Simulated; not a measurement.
# Effective band structure of SmIr2Si2

Aim: the bands of SmIr2Si2 unfolded onto the small cell's zone, to see what the superstructure does to them. Spin–orbit coupling is left out of the bands unless a step names it.

Calculated with an electronic-structure code; DFT, LDA+U, plane-wave PAW, default files, scalar-relativistic.

In doubt: a part-filled 4f shell, where there is one, can sit in one of many states, so energies may not be the lowest and differences between runs may mislead; derivatives with an open 4f shell can jump between states, which bears on forces and vibrations.

**1. Set-up**

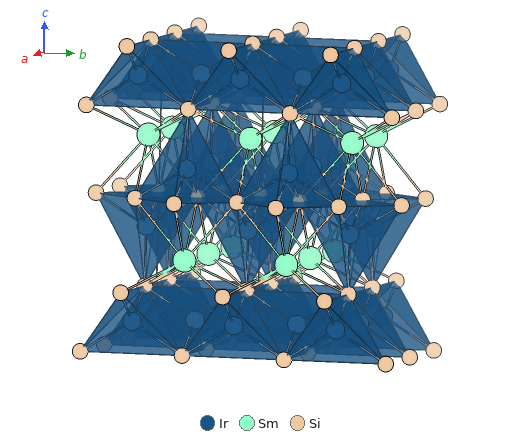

The cell as given, slightly off an axis (iridium blue, samarium green, silicon light orange). 2×2×1 cells are drawn. Some periodic images of atoms are drawn too.

**2. Unfolding onto the small cell**

The supercell folds the bands of 2 small cells together. Projecting each state on the small cell's wave vectors undoes that and gives the initial-state part of what angle-resolved photoemission maps, without matrix elements.

input.yaml

```yaml
crystal:
  lattice:
    - [4.156110045, 0.0, 0.0]
    - [0.0, 4.156110045, 0.0]
    - [0.0, 0.0, 9.81186973]
  atoms:
    - { symbol: Ir, position: [0.5, 0.0, 0.37297775], spin: 0.6 }
    - { symbol: Ir, position: [0.0, 0.5, 0.62702225], spin: 0.6 }
    - { symbol: Ir, position: [0.5, 0.5, 0.0], spin: 0.6 }
    - { symbol: Ir, position: [0.0, 0.0, 0.0], spin: 0.6 }
    - { symbol: Sm, position: [0.5, 0.0, 0.74470871], spin: 5.0 }
    - { symbol: Sm, position: [0.0, 0.5, 0.25529129], spin: 5.0 }
    - { symbol: Si, position: [0.5, 0.0, 0.12998378] }
    - { symbol: Si, position: [0.0, 0.5, 0.87001622] }
    - { symbol: Si, position: [0.5, 0.5, 0.5] }
    - { symbol: Si, position: [0.0, 0.0, 0.5] }
magnetization:
  spin_polarized: true
kpoints:
  mp_grid: { grid: [8, 8, 4] }
  band_path:
    path:
      - [[0.0, 0.0, 0.0], [0.0, 0.5, 0.0], [0.5, 0.5, 0.0], [0.0, 0.0, 0.0], [0.0, 0.0, 0.5], [0.0, 0.5, 0.5], [0.5, 0.5, 0.5], [0.0, 0.0, 0.5]]
      - [[0.0, 0.5, 0.0], [0.0, 0.5, 0.5]]
      - [[0.5, 0.5, 0.0], [0.5, 0.5, 0.5]]
    npoints: 5
scf:
  occupations: { method: fermi_dirac, width: 0.05 }
  n_extra_bands: 13
hamiltonian:
  xc: lda
  pseudopotentials: { kind: paw }
  hubbard: [{ species: Sm, l: f, u_eff: 6 }]
output:
  forces: true
  stress: true
  dos:
    projected: true
    de: 0.05
    e_range: [-30, 12]
    nscf_kmesh: { grid: [12, 12, 6] }
  fatbands: true
  eigenstates:
    kpoints:
      - [0.0, 0.0, 0.0]
      - [0.03571429, 0.03571429, 0.0]
      - [0.07142857, 0.07142857, 0.0]
      - [0.10714286, 0.10714286, 0.0]
      - [0.14285714, 0.14285714, 0.0]
      - [0.17857143, 0.17857143, 0.0]
      # [... 45 more points ...]
      - [0.35900375, 0.0, 0.0]
      - [0.41029, 0.0, 0.0]
    e_range: [-9.0, 4.0]
    unfold: { supercell_matrix: [[0, 1, 1], [1, 0, 1], [1, 1, 0]] }
```

On the command line:

```bash
> dft run input.yaml --threads 4 --pin off --max-ram 10240MiB --backend cpu --events-out ev --progress --plain --runs-dir out
```

Numbers of over 12 decimals in the logs are rounded to 6 here.

Log:

```text
Warning: the band count 71 (scf.n_extra_bands) hosts the net moment |M| = 12.4000 μB (N_el = 116) but caps the reachable moment at 2·n_bands − N_el = 26.0000 μB, below the 78 bands that the automatic rule leaves for it — a moment growing past the seed, or the majority channel's smearing tail, pins there with fewer empty majority states than that count leaves; raise or omit scf.n_extra_bands unless the cap is intended
Warning: where an SCF of this run starts from atoms to list the orders of its open shells and the search before its SCF finds no orbital order (open_shell_order_search_failed says so), Sm (sites 4, 5, from 0) starts with 5.22 μB on its 4f shell, in the place of the 5.00 μB that the deck gives it: an open f shell starts with all that it can hold by Hund's first rule; where the search gives an order, the given moment's sign is kept, and its size can only select the number of f electrons. To start from spheres of the given moment, type scf.initial_density.shell_occupations: []
Ir: projections on atomic orbitals take those of the free atom [Kr 4d10 4f14] 5s2 5p6 5d7 6s2, of charge +0.00 (hamiltonian.pseudopotentials.projection_atoms); the dataset's partial waves leave at most 8.4e-5 of an orbital's norm unspanned inside its sphere
Sm: projections on atomic orbitals take those of the free atom [Kr 4d10] 4f6 5s2 5p6 5d0 6s2, of charge +0.00 (hamiltonian.pseudopotentials.projection_atoms); the dataset's partial waves leave at most 1.0e-3 of an orbital's norm unspanned inside its sphere
Si: projections on atomic orbitals take those of the free atom [Ne] 3s2 3p2, of charge +0.00 (hamiltonian.pseudopotentials.projection_atoms); the dataset's partial waves leave at most 6.1e-8 of an orbital's norm unspanned inside its sphere
scf.n_extra_bands = 13 over 58 filled bands (N_el = 116.0): the run solves 71 bands
Engine: dft, x86_64-unknown-linux-gnu
Pseudopotentials: kind: paw
Pseudopotential: Ir, paw, valence charge 17, recommended cutoff 420 eV (normal), Ir.paw
Pseudopotential: Sm, paw, valence charge 16, recommended cutoff 420 eV (normal), Sm.paw
Pseudopotential: Si, paw, valence charge 4, recommended cutoff 420 eV (normal), Si.paw
Functional definition: SPW92
  exchange = slater_x
  correlation = pw_c
Crystal: 10 atoms, lattice volume = 169.483 Å³
Basis set: ecut = 420 eV, 3297 PW (Γ)
Bands: 81, of which v1, the nominal top of the filled ones, is band 58 counted from 1 (57 counted from 0)
Symmetry: 16 space group operations
Space group: P4/nmm (ITA 129), of the structure as read, at distance tolerance 5.5e-5 Å
Magnetic group: BNS 129.411 (UNI 1071), of the structure as read, at distance tolerance 5.5e-5 Å
k-points: 45 of 256
Non-local potential: Ir, projectors of the file, l = 0: 3, l = 1: 2, l = 2: 2, l = 3: 1
Non-local potential: Sm, projectors of the file, l = 0: 3, l = 1: 2, l = 2: 2, l = 3: 3
Non-local potential: Si, projectors of the file, l = 0: 2, l = 1: 2, l = 2: 2
PAW form: soft (Blöchl's): semilocal exchange-correlation on the pseudo side does not see the compensation charge
PAW frozen core: Ir, regenerated for the run's functional, and the local potential with it (the file was generated under x = pbe(κ = 0.804, μ = 0.219515), c = pbe(β = 0.066725))
PAW frozen core: Sm, regenerated for the run's functional, and the local potential with it (the file was generated under x = pbe(κ = 0.804, μ = 0.219515), c = pbe(β = 0.066725))
PAW frozen core: Si, regenerated for the run's functional, and the local potential with it (the file was generated under x = pbe(κ = 0.804, μ = 0.219515), c = pbe(β = 0.066725))
PAW one-centre angular grid: Ir, 590 points (default); XC on 64 Gauss nodes
PAW one-centre angular grid: Sm, 590 points (default); XC on 64 Gauss nodes
PAW one-centre angular grid: Si, 110 points (default); XC on 64 Gauss nodes
Initial density: superposition of atomic densities (chi_scale 0.1, normalization cell, long waves kept (reshape's long-wave potential 0.09 eV rms))
Starting moments: Σ|m| = 2.4 μB on 4 of 10 sites
Initial wavefunctions: pseudopotential atomic-orbital guess
Functional: x = slater, c = lda
SCF iter   1: F=—  HF=-65194.092963 eV  |F-HF|=—  |Δ(HF+E_count)|=         —  Δρ=5.12e-2 (↑5.12e-2 ↓2.65e-2)  dr2=2.00e1  dr2_m=5.90e-1  M=10.672 μB ∫|m|=10.795 μB  β_m=0.30  ethr=3.10e-3  ⟨swp⟩=6.1  Hψ=27566  notcnv=0  defer=23
preconditioner: auto → Kerker (q_TF=auto, 2.561 Å⁻¹)  [metal: Δε(μ)=0.008 eV  Ē_g=9.718 eV  σ=0.050 eV  W_gap=0.04  n_scr=54 (ndim 8)  ℏωp=25.5 eV  f_vac=0.000  D(μ)=5.38/eV (n_scr^D=38)]
spin=Collinear: Kerker preconditioning applied to the charge; magnetization (m = ρ↑ − ρ↓) channel mixes plain (no charge-response kernel on spin).
SCF iter   2: F=—  HF=-65192.095868 eV  |F-HF|=—  |Δ(HF+E_count)|=    2.00e0  Δρ=2.93e-2 (↑2.93e-2 ↓1.53e-2)  dr2=3.33e0  dr2_m=3.57e-1  M=10.502 μB ∫|m|=10.578 μB  β_m=0.41  ethr=3.10e-3  ⟨swp⟩=2.3  Hψ=11523  notcnv=0  defer=1
SCF iter   3: F=—  HF=-65191.809856 eV  |F-HF|=—  |Δ(HF+E_count)|=   2.86e-1  Δρ=1.14e-2 (↑1.14e-2 ↓9.60e-3)  dr2=8.27e-1  dr2_m=7.67e-2  M=10.424 μB ∫|m|=10.474 μB  β_m=0.58  ethr=2.87e-3  ⟨swp⟩=2.2  Hψ=9500  notcnv=0  defer=2
SCF iter   4: F=—  HF=-65191.778926 eV  |F-HF|=—  |Δ(HF+E_count)|=   3.09e-2  Δρ=2.62e-3 (↑2.51e-3 ↓2.62e-3)  dr2=1.09e-1  dr2_m=1.66e-3  M=10.356 μB ∫|m|=10.411 μB  β_m=0.65  ethr=7.13e-4  ⟨swp⟩=3.0  Hψ=10250  notcnv=0
SCF iter   5: F=—  HF=-65191.808133 eV  |F-HF|=—  |Δ(HF+E_count)|=   2.92e-2  Δρ=1.74e-3 (↑1.74e-3 ↓1.05e-3)  dr2=4.59e-2  dr2_m=1.48e-3  M=10.374 μB ∫|m|=10.464 μB  β_m=0.72  ethr=9.38e-5  ⟨swp⟩=2.7  Hψ=12130  notcnv=0  defer=1
SCF iter   6: F=—  HF=-65191.834750 eV  |F-HF|=—  |Δ(HF+E_count)|=   2.66e-2  Δρ=1.59e-3 (↑1.59e-3 ↓6.20e-4)  dr2=2.15e-2  dr2_m=8.48e-4  M=10.413 μB ∫|m|=10.505 μB  β_m=0.86  ethr=3.95e-5  ⟨swp⟩=1.5  Hψ=8398  notcnv=0
SCF iter   7: F=—  HF=-65191.859873 eV  |F-HF|=—  |Δ(HF+E_count)|=   2.51e-2  Δρ=6.76e-4 (↑6.76e-4 ↓4.40e-4)  dr2=5.61e-3  dr2_m=9.63e-5  M=10.455 μB ∫|m|=10.544 μB  β_m=0.93  ethr=1.85e-5  ⟨swp⟩=2.4  Hψ=13423  notcnv=0
SCF iter   8: F=—  HF=-65191.884536 eV  |F-HF|=—  |Δ(HF+E_count)|=   2.47e-2  Δρ=2.06e-3 (↑2.06e-3 ↓2.34e-4)  dr2=8.89e-3  dr2_m=1.78e-3  M=10.513 μB ∫|m|=10.604 μB  β_m=0.52  ethr=4.84e-6  ⟨swp⟩=2.1  Hψ=11609  notcnv=0  recentre
SCF iter   9: F=—  HF=-65191.891471 eV  |F-HF|=—  |Δ(HF+E_count)|=   6.94e-3  Δρ=7.01e-4 (↑7.01e-4 ↓2.00e-4)  dr2=1.19e-3  dr2_m=2.30e-4  M=10.525 μB ∫|m|=10.614 μB  β_m=0.69  ethr=4.84e-6  ⟨swp⟩=2.3  Hψ=12947  notcnv=0
SCF iter  10: F=—  HF=-65191.903559 eV  |F-HF|=—  |Δ(HF+E_count)|=   1.21e-2  Δρ=1.05e-3 (↑1.05e-3 ↓1.71e-4)  dr2=1.98e-3  dr2_m=5.02e-4  M=10.558 μB ∫|m|=10.645 μB  β_m=0.72  ethr=1.03e-6  ⟨swp⟩=3.2  Hψ=18534  notcnv=0
SCF iter  11: F=—  HF=-65191.900500 eV  |F-HF|=—  |Δ(HF+E_count)|=   3.06e-3  Δρ=3.88e-4 (↑3.88e-4 ↓7.01e-5)  dr2=2.85e-4  dr2_m=6.67e-5  M=10.547 μB ∫|m|=10.635 μB  β_m=0.86  ethr=1.03e-6  ⟨swp⟩=2.0  Hψ=12911  notcnv=0
SCF iter  12: F=—  HF=-65191.897745 eV  |F-HF|=—  |Δ(HF+E_count)|=   2.76e-3  Δρ=2.51e-4 (↑2.51e-4 ↓2.89e-5)  dr2=1.20e-4  dr2_m=2.58e-5  M=10.538 μB ∫|m|=10.627 μB  β_m=0.75  ethr=2.46e-7  ⟨swp⟩=2.0  Hψ=12404  notcnv=1
SCF iter  13: F=—  HF=-65190.044132 eV  |F-HF|=—  |Δ(HF+E_count)|=         —  Δρ=4.88e-2 (↑4.88e-2 ↓3.98e-3)  dr2=4.65e0  dr2_m=9.57e-1  M=11.606 μB ∫|m|=11.790 μB  β_m=0.75  ethr=1.04e-7  ⟨swp⟩=2.0  Hψ=12354  notcnv=0
Mixer restart at iter 13: flushing history
SCF iter  14: F=—  HF=-65192.255025 eV  |F-HF|=—  |Δ(HF+E_count)|=    2.21e0  Δρ=1.37e-2 (↑1.37e-2 ↓4.47e-3)  dr2=7.86e-1  dr2_m=5.41e-2  M=11.868 μB ∫|m|=12.028 μB  β_m=0.79  ethr=1.04e-7  ⟨swp⟩=8.7  Hψ=42421  notcnv=0  defer=6
SCF iter  15: F=—  HF=-65192.504666 eV  |F-HF|=—  |Δ(HF+E_count)|=   2.50e-1  Δρ=1.92e-2 (↑1.92e-2 ↓3.52e-3)  dr2=1.22e0  dr2_m=1.15e-1  M=12.138 μB ∫|m|=12.269 μB  β_m=0.89  ethr=1.04e-7  ⟨swp⟩=7.8  Hψ=34189  notcnv=1
SCF iter  16: F=—  HF=-65192.102851 eV  |F-HF|=—  |Δ(HF+E_count)|=   4.02e-1  Δρ=1.48e-2 (↑1.48e-2 ↓2.44e-3)  dr2=2.50e-1  dr2_m=8.99e-2  M=12.248 μB ∫|m|=12.322 μB  β_m=0.95  ethr=1.04e-7  ⟨swp⟩=13.1  Hψ=49170  notcnv=3  defer=6
SCF iter  17: F=—  HF=-65192.490117 eV  |F-HF|=—  |Δ(HF+E_count)|=   3.87e-1  Δρ=2.67e-3 (↑2.67e-3 ↓1.48e-3)  dr2=3.30e-2  dr2_m=1.59e-3  M=12.145 μB ∫|m|=12.250 μB  β_m=0.83  ethr=1.04e-7  ⟨swp⟩=9.0  Hψ=39713  notcnv=0  defer=43
SCF iter  18: F=—  HF=-65192.538433 eV  |F-HF|=—  |Δ(HF+E_count)|=   4.83e-2  Δρ=1.57e-3 (↑1.57e-3 ↓5.63e-4)  dr2=7.28e-3  dr2_m=6.36e-4  M=12.070 μB ∫|m|=12.184 μB  β_m=0.82  ethr=1.04e-7  ⟨swp⟩=5.0  Hψ=25256  notcnv=0  defer=20
SCF iter  19: F=—  HF=-65192.553389 eV  |F-HF|=—  |Δ(HF+E_count)|=   1.50e-2  Δρ=4.94e-4 (↑4.94e-4 ↓1.96e-4)  dr2=7.59e-4  dr2_m=1.31e-4  M=12.013 μB ∫|m|=12.133 μB  β_m=0.91  ethr=1.04e-7  ⟨swp⟩=3.6  Hψ=15956  notcnv=0  defer=12
SCF iter  20: F=—  HF=-65192.556257 eV  |F-HF|=—  |Δ(HF+E_count)|=   2.87e-3  Δρ=1.19e-4 (↑1.19e-4 ↓6.68e-5)  dr2=8.42e-5  dr2_m=6.10e-6  M=11.998 μB ∫|m|=12.122 μB  β_m=0.96  ethr=1.04e-7  ⟨swp⟩=4.3  Hψ=18718  notcnv=0  defer=12
Bands: 71, of which v1, the nominal top of the filled ones, is band 58 counted from 1 (57 counted from 0)
Symmetry: 8 space group operations
k-points: 63 of 256
Initial density: handed on by an earlier stage of this run
Starting moments: Σ|m| = 2.4 μB on 4 of 10 sites; this step starts from the density that it was given
SCF iter   1: F=—  HF=-65192.584345 eV  |F-HF|=—  |Δ(HF+E_count)|=         —  Δρ=1.79e-2 (↑1.79e-2 ↓2.07e-4)  dr2=9.13e-2  dr2_m=1.25e-1  M=11.959 μB ∫|m|=12.093 μB  ethr=8.62e-7  ⟨swp⟩=12.1  Hψ=59955  notcnv=0  defer=48
preconditioner: auto → Kerker (q_TF=auto, 2.561 Å⁻¹)  [metal: Δε(μ)=0.006 eV  Ē_g=9.093 eV  σ=0.050 eV  W_gap=0.03  n_scr=54 (ndim 8)  ℏωp=25.5 eV  f_vac=0.000  D(μ)=5.69/eV (n_scr^D=46)]
spin=Collinear: Kerker preconditioning applied to the charge; magnetization (m = ρ↑ − ρ↓) channel mixes plain (no charge-response kernel on spin).
SCF iter   2: F=—  HF=-65192.595013 eV  |F-HF|=—  |Δ(HF+E_count)|=         —  Δρ=2.43e-3 (↑2.43e-3 ↓1.32e-3)  dr2=3.10e-2  dr2_m=1.54e-3  M=11.980 μB ∫|m|=12.116 μB  β_m=0.30  ethr=8.62e-7  ⟨swp⟩=4.8  Hψ=29150  notcnv=0  defer=1
Mixer restart at iter 2: flushing history
SCF iter   3: F=—  HF=-65192.591997 eV  |F-HF|=—  |Δ(HF+E_count)|=   3.02e-3  Δρ=9.67e-4 (↑9.67e-4 ↓8.50e-4)  dr2=9.39e-3  dr2_m=2.21e-4  M=11.975 μB ∫|m|=12.110 μB  β_m=0.39  ethr=8.62e-7  ⟨swp⟩=3.3  Hψ=17536  notcnv=0  defer=77
SCF iter   4: F=—  HF=-65192.590806 eV  |F-HF|=—  |Δ(HF+E_count)|=   1.19e-3  Δρ=4.34e-4 (↑2.59e-4 ↓4.34e-4)  dr2=1.94e-3  dr2_m=2.96e-5  M=11.973 μB ∫|m|=12.107 μB  β_m=0.63  ethr=8.62e-7  ⟨swp⟩=2.6  Hψ=15808  notcnv=0  defer=121
SCF iter   5: F=—  HF=-65192.590164 eV  |F-HF|=—  |Δ(HF+E_count)|=   6.41e-4  Δρ=1.86e-4 (↑1.86e-4 ↓8.54e-5)  dr2=8.83e-5  dr2_m=1.30e-5  M=11.971 μB ∫|m|=12.104 μB  β_m=0.80  ethr=8.62e-7  ⟨swp⟩=2.1  Hψ=14575  notcnv=0  defer=131
SCF iter   6: F=—  HF=-65192.590250 eV  |F-HF|=—  |Δ(HF+E_count)|=   8.60e-5  Δρ=1.24e-4 (↑1.24e-4 ↓4.87e-5)  dr2=3.81e-5  dr2_m=4.62e-6  M=11.968 μB ∫|m|=12.101 μB  β_m=0.90  ethr=7.61e-8  ⟨swp⟩=2.1  Hψ=14342  notcnv=0  defer=131
SCF iter   7: F=—  HF=-65192.590303 eV  |F-HF|=—  |Δ(HF+E_count)|=   5.33e-5  Δρ=4.27e-5 (↑4.27e-5 ↓1.68e-5)  dr2=6.56e-6  dr2_m=5.90e-7  M=11.966 μB ∫|m|=12.099 μB  β_m=0.95  ethr=3.28e-8  ⟨swp⟩=2.0  Hψ=14295  notcnv=0  defer=128
SCF iter   8: F=—  HF=-65192.590307 eV  |F-HF|=—  |Δ(HF+E_count)|=   3.15e-6  Δρ=1.69e-5 (↑1.69e-5 ↓1.42e-5)  dr2=3.08e-6  dr2_m=3.91e-8  M=11.965 μB ∫|m|=12.099 μB  β_m=0.87  ethr=5.66e-9  ⟨swp⟩=2.0  Hψ=14302  notcnv=0  defer=130
SCF iter   9: F=—  HF=-65192.590307 eV  |F-HF|=—  |Δ(HF+E_count)|=   1.95e-8  Δρ=5.18e-6 (↑5.18e-6 ↓3.35e-6)  dr2=1.72e-7  dr2_m=7.25e-9  M=11.965 μB ∫|m|=12.099 μB  β_m=0.93  ethr=2.66e-9  ⟨swp⟩=2.1  Hψ=12501  notcnv=0  defer=130
SCF iter  10: F=—  HF=-65192.590307 eV  |F-HF|=—  |Δ(HF+E_count)|=   8.19e-8  Δρ=2.66e-6 (↑2.66e-6 ↓1.02e-6)  dr2=1.54e-8  dr2_m=2.93e-9  M=11.965 μB ∫|m|=12.099 μB  β_m=0.97  ethr=1.49e-10  ⟨swp⟩=2.0  Hψ=14759  notcnv=0  defer=130
SCF iter  11: F=-65192.590307 eV  HF=-65192.590307 eV  |F-HF|=3.06e-8  |Δ(HF+E_count)|=   9.51e-8  Δρ=4.73e-6 (↑4.73e-6 ↓6.65e-7)  dr2=4.25e-8  dr2_m=8.81e-9  M=11.965 μB ∫|m|=12.099 μB  ethr=1.32e-11  ⟨swp⟩=5.9  Hψ=39144  notcnv=0
SCF 1 converged in 11 iterations: F = -65192.590307 eV  dr2 = 4.25e-8
  greatest PAW one-centre occupation: 1.000 electrons in one spin orbital (limit 2), on the Ir atom at site 1 (counted from 0), in its partial waves of l = 0
NSCF: frozen V_eff on 48 k-points
NSCF: frozen V_eff on 172 k-points
[...]
SCF converged after 31 iterations (20 of them in the search for the orbital order of the open f shells)
Magnetization: 11.9650 μB (63.9825 up, 52.0175 down)
Absolute magnetization: 12.1012 μB (∫|ρ↑−ρ↓|, with the PAW one-centre terms)
Spin contamination: 0.1876 ħ² per cell (⟨S²⟩ above its minimum at these occupations)
Per-site moments (μB) at R_I (Å): [(-0.00996316, 0.983493), (-0.00996316, 0.983493), (-0.011977, 1.005766), (-0.011977, 1.005766), (5.780108, 1.302482), (5.780108, 1.302482), (-0.000991199, 0.983493), (-0.000991199, 0.983493), (0.00275523, 0.999548), (0.00275523, 0.999548)]
Free energy (F): -65192.590307 eV
Harris-Foulkes:  -65192.590307 eV  (|F-HF|=3.06e-8)
Internal energy: -65192.542296 eV  (E = F + TS)
E sigma→0 (E₀):  -65192.566302 eV
Entropy (-TS):   -0.048010 eV (-4.801 meV/atom)
Fermi energy:    16.069620 eV
--- Per-component energies (eV) ---
  E_band       = -641.315819
  E_kinetic    = 3345.298738
  E_local      = -9613.737082  (includes V_loc(G=0)·N_el)
  E_nonlocal   = 1256.255116
  E_hartree    = 3803.678573
  E_xc         = -1642.208172
  E_vxc        = -1782.687938  (∫ρ·V_xc dr)
  E_hubbard    = 0.967474  (on-site DFT+U / exact-exchange correction)
  E_vhub       = -33.412015  (the Hubbard potential's part of the band-sum identity)
  E_paw        = -49830.782224  (= ΣΔE_a)
  E_vpaw       = -1420.377886  (= ΣTr[D̂ρ^β])
  E_aug_tail   = 0.000197  (compensation charges beyond the density's cutoff)
  E_ewald      = -12515.978858
  E_core_change = 3.963942  (= ΣΔE_core)
  E_smearing   = -0.048010  (= −TS)
  E_closure    = 0.000000  (closes the sum)
  Σ components = -65192.590307   (vs F -65192.590307, Δ=0.00e0)
--- Forces (eV/Å), atoms counted from 1 ---
  atom   1  Ir     0.00000000     0.00000000     0.51017916
  atom   2  Ir     0.00000000     0.00000000    -0.51017916
  atom   3  Ir     0.00000000    -0.00000000     0.00000000
  atom   4  Ir     0.00000000    -0.00000000     0.00000000
  atom   5  Sm     0.00000000    -0.00000000     0.25103524
  atom   6  Sm     0.00000000    -0.00000000    -0.25103524
  atom   7  Si     0.00000000     0.00000000    -0.81766520
  atom   8  Si     0.00000000     0.00000000     0.81766520
  atom   9  Si     0.00000000     0.00000000     0.00000000
  atom  10  Si     0.00000000     0.00000000     0.00000000
  max |Σ_I F_I| component: 1.08e-18 eV/Å
--- Stress (GPa, compression-positive) ---
       -3.479498      -0.013861       0.000000
       -0.013861      -3.479498       0.000000
        0.000000       0.000000      -1.554916
  P = ⅓ Tr σ = -2.8380 GPa (-28.380 kbar)
--- Band table (eV; the first three rows and the last of 126) ---
  k-point 0 ↑: bands = [... 54 lower, 15.0934, 15.1686, 15.1710, 15.1722, 15.2171, 15.3209, 15.6588, 15.9157, ... 9 higher]
  k-point 1 ↑: bands = [... 54 lower, 15.0992, 15.1544, 15.1679, 15.1900, 15.2369, 15.6071, 15.6177, 15.8283, ... 9 higher]
  k-point 2 ↑: bands = [... 54 lower, 15.1092, 15.1539, 15.1680, 15.2110, 15.2404, 15.5816, 15.7382, 16.1167, ... 9 higher]
  k-point 62 ↓: bands = [... 54 lower, 15.6720, 15.6983, 17.2160, 17.2209, 20.8336, 20.8343, 22.1508, 22.1683, ... 9 higher]
Occupation matrices written to <dir>
```

It took 12 min on 4 threads of Intel Xeon Platinum 8259CL at 2.50GHz (Skylake/Cascade Lake), shared host; peak memory 3.3 GiB; 44 min of CPU time.

In the SCF lines HF is the Harris–Foulkes energy and dr2 the Hartree energy of the density residual, in eV; the loop may stop once dr2 is under the threshold and the program's other checks hold. Hψ counts applications of the Hamiltonian.

This step gave:

```yaml
free_energy: -65192.5903 eV
energy_at_zero_smearing: -65192.5663 eV
smearing_term_ts: 0.04801 eV
fermi_energy: 16.07 eV
magnetization: 11.97 μB
absolute_magnetization: 12.10 μB
symmetry_operations: 8
pressure: -2.838 GPa
zero_of_energy: Fermi level
share_of_occupied_states_in_no_projected_shell: 0.0099 of the occupied states in the window
dos_at_the_fermi_level: 5.872 states/eV/cell
```

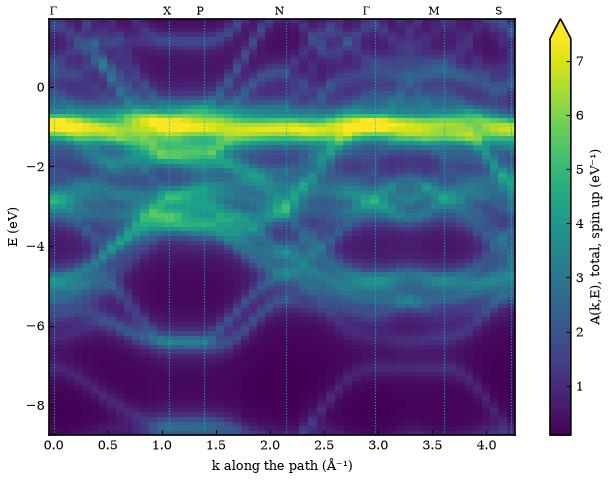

A(k,E), total, spin up over k along the path and E. Zero: Fermi level.

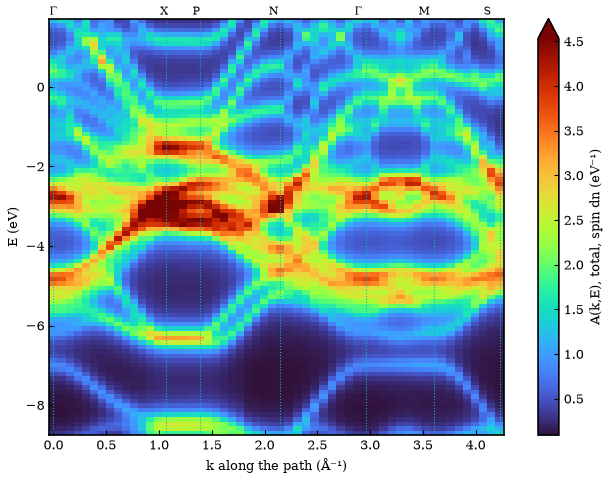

A(k,E), total, spin dn over k along the path and E. Zero: Fermi level.

[end of part 1 of 2]

[Logs are printed without paths, hosts, clocks, repeated set-up lines and the standing remarks that a program may print on its own settings, such as how far it seeks lower states.]

[Hosts, paths, dates, database ids (printed as entryN), source tags and the programs' standing remarks are cut or masked in the printed files.]

[Maps of the electrostatic potential energy from the program leave out the sawtooth potential of an applied field or a dipole correction, so their vacuum need not be flat; work functions include it.]
